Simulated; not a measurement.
OsRuH2: single-point calculation

The run: single-point calculation of OsRuH2 (P-6m2, 4 atoms in the cell). Method and program: DFT, r2SCAN, dispersion d4, plane waves, PAW, no spin polarisation.

The structure derives from a Materials Project entry. Figures and captions count atoms from 1; the log counts them from 0 in places.

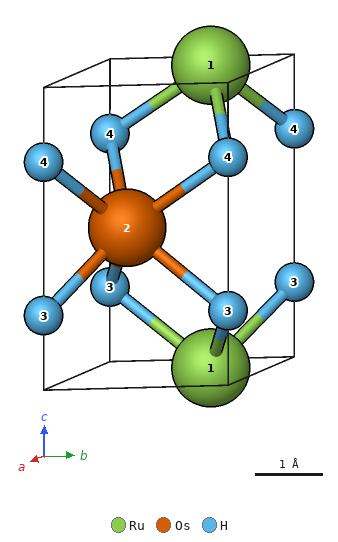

**Figure 1.** The structure (ball-and-stick view of the cell of the calculation, seen slightly off an axis; atoms are numbered from 1 in the order of the input). Near neighbours in the crystal (not all of them lie inside the picture): Ru has 6 H at 1.99 Å; Os has 6 H at 2.01 Å; H has 3 Os at 2.01 Å and 3 Ru at 1.99 Å.

Key numbers:

- outcome: converged
- space group (tolerance 0.01 Å): P-6m2 (187)
- electrons treated: 34
- free energy: −17319.2879 eV
- Fermi energy: 22.698 eV
- gap on the k-point mesh: none (metallic)
- pressure: −1.70 GPa
- largest force (length of the vector): 0.022 eV/Å
- hardware: 2 threads of Arm Neoverse V1, 24 GiB of memory available, shared host
- wall time: 6.8 s (CPU time 13 s)
- peak memory: 0.47 GiB

Notes:

Settings chosen away from the usual ones: hamiltonian.dispersion set to d4. Spin–orbit coupling is left out, which matters for Os.

Input:
```yaml
crystal:
  lattice:
    - [2.8208019784, 0.0, 0.0]
    - [-1.4104009892, 2.4428861723, 0.0]
    - [0.0, 0.0, 4.6306654316]
  atoms:
    - { symbol: Ru, position: [0.3333333333, 0.6666666667, 0.0] }
    - { symbol: Os, position: [0.6666666667, 0.3333333333, 0.5] }
    - { symbol: H, position: [0.0, 0.0, 0.2465867881] }
    - { symbol: H, position: [0.0, 1.0, 0.7534132119] }
basis:
  ecutwfc: 500
kpoints:
  mp_grid: { grid: [12, 12, 8] }
hamiltonian:
  xc: r2scan
  dispersion: d4
scf:
  occupations: { method: gaussian, width: 0.1 }
output:
  forces: true
  eigenvalues: true
  stress: true
```

Command:
```bash
dft run input.yaml --threads 2 --pin off --max-ram 5120MiB --backend cpu --events-out ev --progress --plain --runs-dir out
```

The program's output:
```
Engine: dft, aarch64-unknown-linux-gnu
Pseudopotentials: kind: paw
Pseudopotential: Ru, paw, valence charge 16, recommended cutoff 500 eV (meta_gga), Ru.paw
Pseudopotential: Os, paw, valence charge 16, recommended cutoff 500 eV (meta_gga), Os.paw
Pseudopotential: H, paw, valence charge 1, recommended cutoff 500 eV (meta_gga), H.paw
Functional definition: r2SCAN
  parameter k0 = 0.174
  parameter k1 = 0.065
  parameter a1 = 4.9479
  exchange = r2scan_x(k0 = k0, k1 = k1, a1 = a1)
  correlation = r2scan_c
Crystal: 4 atoms, lattice volume = 31.909 Å³
Basis set: ecut = 500 eV, 785 PW (Γ), exchange–correlation on 96×96×144 points (64 copies of the dense FFT grid, shifted against one another)
Bands: 21, of which v1, the nominal top of the filled ones, is band 17 counted from 1 (16 counted from 0)
Symmetry: 12 space group operations
Space group: P-6m2 (ITA 187), of the structure as read, at distance tolerance 3.2e-5 Å
k-points: 95 of 1152 (time reversal used)
Non-local potential: Ru, projectors of the file, l = 0: 3, l = 1: 2, l = 2: 2, l = 3: 1
Non-local potential: Os, projectors of the file, l = 0: 3, l = 1: 2, l = 2: 2, l = 3: 1
Non-local potential: H, projectors of the file, l = 0: 2, l = 1: 1
PAW form: soft (Blöchl's): semilocal exchange-correlation on the pseudo side does not see the compensation charge
PAW frozen core: Ru, regenerated for the run's functional (the file was generated under x = pbe(κ = 0.804, μ = 0.2195149727645171), c = pbe(β = 0.06672455060314922))
PAW frozen core: Os, regenerated for the run's functional (the file was generated under x = pbe(κ = 0.804, μ = 0.2195149727645171), c = pbe(β = 0.06672455060314922))
PAW one-centre angular grid: Ru, 590 points (default); XC on 160 Gauss nodes
PAW one-centre angular grid: Os, 590 points (default); XC on 160 Gauss nodes
PAW one-centre angular grid: H, 302 points (default); XC on 160 Gauss nodes
Initial density: superposition of atomic densities (neutral atoms: chi_scale 0, normalization atom), corrected by the library's trained network
Initial wavefunctions: pseudopotential atomic-orbital guess
Functional: x = r2scan, c = r2scan; τ floored in thin density (d = 2e-4 eV/Å³)
SCF iter   1: F=—  HF=-17319.278676 eV  |F-HF|=—  |Δ(HF+E_count)|=         —  Δρ=2.10e-2  dr2=2.49e-1  dr2_τ=6.24e-2  ethr=1.77e-3  ⟨swp⟩=4.9  Hψ=7779  notcnv=0
preconditioner: auto → Kerker (q_TF=auto, 2.757 Å⁻¹)  [metal: Δε(μ)=0.034 eV  Ē_g=7.392 eV  σ=0.100 eV  W_gap=0.19  n_scr=10 (ndim 8)  ℏωp=27.9 eV  f_vac=0.000  D(μ)=2.70/eV (n_scr^D=34)]
SCF iter   2: F=—  HF=-17319.291865 eV  |F-HF|=—  |Δ(HF+E_count)|=   1.32e-2  Δρ=1.31e-2  dr2=9.76e-2  dr2_τ=2.96e-2  ethr=7.33e-4  ⟨swp⟩=2.0  Hψ=3072  notcnv=0  defer=18
SCF iter   3: F=—  HF=-17319.286979 eV  |F-HF|=—  |Δ(HF+E_count)|=   4.89e-3  Δρ=4.88e-3  dr2=2.33e-3  dr2_τ=2.85e-4  ethr=2.87e-4  ⟨swp⟩=1.0  Hψ=1986  notcnv=0  defer=18
SCF iter   4: F=—  HF=-17319.287940 eV  |F-HF|=—  |Δ(HF+E_count)|=   9.61e-4  Δρ=6.40e-4  dr2=1.81e-4  dr2_τ=1.53e-5  ethr=6.85e-6  ⟨swp⟩=2.0  Hψ=3382  notcnv=0  defer=18
SCF iter   5: F=—  HF=-17319.287942 eV  |F-HF|=—  |Δ(HF+E_count)|=   1.66e-6  Δρ=2.06e-4  dr2=2.26e-5  dr2_τ=1.50e-6  ethr=5.32e-7  ⟨swp⟩=1.7  Hψ=2285  notcnv=0  defer=18
SCF iter   6: F=—  HF=-17319.287940 eV  |F-HF|=—  |Δ(HF+E_count)|=   1.21e-6  Δρ=5.22e-5  dr2=1.47e-6  dr2_τ=6.85e-8  ethr=6.64e-8  ⟨swp⟩=1.0  Hψ=1981  notcnv=0  defer=18
SCF iter   7: F=-17319.287940 eV  HF=-17319.287940 eV  |F-HF|=9.13e-9  |Δ(HF+E_count)|=   3.66e-8  Δρ=1.01e-5  dr2=3.02e-8  dr2_τ=6.13e-9  ethr=2.94e-10  ⟨swp⟩=4.1  Hψ=7898  notcnv=0
SCF 1 converged in 7 iterations: F = -17319.287940 eV  dr2 = 3.02e-8
  greatest PAW one-centre occupation: 1.000 electrons in one spin orbital (limit 2), on the Os atom at site 1 (counted from 0), in its partial waves of l = 0
```

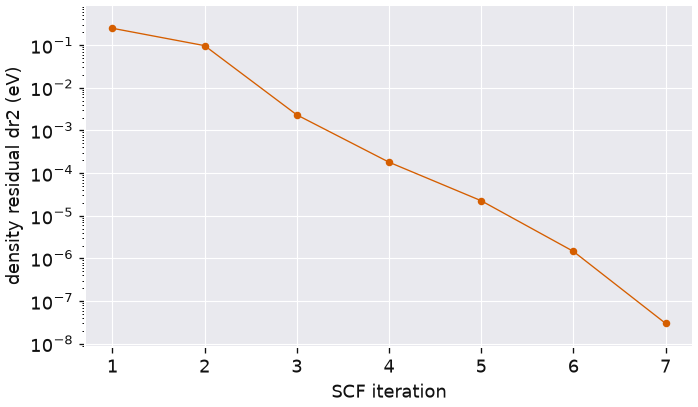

**Figure 2.** Convergence of the self-consistent field: density residual dr2 against the SCF iteration. The residual falls at every step.

```
SCF converged after 7 iterations
Free energy (F): -17319.287940 eV
Harris-Foulkes:  -17319.287940 eV  (|F-HF|=9.13e-9)
Internal energy: -17319.273981 eV  (E = F + TS)
E sigma→0 (E₀):  -17319.280961 eV
Entropy (-TS):   -0.013959 eV (-3.490 meV/atom)
Fermi energy:    22.698434 eV
--- Per-component energies (eV) ---
  E_band       = -195.486357
  E_kinetic    = 1110.626692
  E_local      = -2219.102685  (includes V_loc(G=0)·N_el)
  E_nonlocal   = 345.799048
  E_hartree    = 792.562355
  E_xc         = -456.395196
  E_vxc        = -608.643966  (∫ρ·V_xc dr)
  E_paw        = -12520.125086  (= ΣΔE_a)
  E_vpaw       = -448.042022  (= ΣTr[D̂ρ^β])
  E_aug_tail   = -0.000597  (compensation charges beyond the density's cutoff)
  E_vtau       = 38.753187  (kinetic-family band-sum trace: ∫τ·v_τ [+ j·A + Jᵃ·Aᵃ] dr)
  E_ewald      = -4371.431622
  E_disp       = -0.510922  (pairwise vdW)
  E_core_change = -0.695968  (= ΣΔE_core)
  E_smearing   = -0.013959  (= −TS)
  E_closure    = -0.000000  (closes the sum)
  Σ components = -17319.287940   (vs F -17319.287940, Δ=0.00e0)
--- Forces (eV/Å), atoms counted from 1 ---
  atom   1  Ru     0.00000000     0.00000000     0.00000000
  atom   2  Os    -0.00000000    -0.00000000     0.00000000
  atom   3  H     -0.00000000     0.00000000    -0.02217006
  atom   4  H     -0.00000000     0.00000000     0.02217006
  max |Σ_I F_I| component: 3.70e-17 eV/Å
--- Stress (GPa, compression-positive) ---
       -1.680734       0.000000      -0.000000
        0.000000      -1.680734      -0.000000
       -0.000000      -0.000000      -1.724252
  P = ⅓ Tr σ = -1.6952 GPa (-16.952 kbar)
--- Band table (eV; the first three rows and the last of 95) ---
  k-point 0: bands = ["-66.0483", "-52.7368", "-24.9916", "-24.5995", "-24.5995", "-21.9992", "-21.6849", "-21.6849", "9.2837", "15.2433", "15.9067", "19.2067", "19.2067", "19.2803", "20.0369", "20.0369", "20.7946", "20.7946", "22.8816", "22.8816", "28.8438"]
  k-point 1: bands = ["-66.0483", "-52.7369", "-24.9855", "-24.5995", "-24.5995", "-22.0076", "-21.6850", "-21.6850", "9.4235", "14.6397", "16.3721", "19.1522", "19.1522", "19.2043", "19.9399", "19.9399", "20.9695", "20.9695", "22.9052", "22.9052", "28.9869"]
  k-point 2: bands = ["-66.0483", "-52.7370", "-24.9708", "-24.5992", "-24.5992", "-22.0279", "-21.6854", "-21.6854", "9.8260", "13.6925", "16.9679", "18.9789", "19.0673", "19.0673", "19.7098", "19.7098", "21.3919", "21.3919", "22.9089", "22.9089", "29.1660"]
  k-point 94: bands = ["-65.9982", "-52.6562", "-25.0345", "-25.0306", "-24.8577", "-22.0864", "-22.0502", "-21.9352", "13.5688", "13.5924", "16.8934", "16.9407", "18.7892", "19.2688", "20.3183", "20.4336", "23.0222", "23.2832", "27.9367", "27.9477", "28.2374"]
```
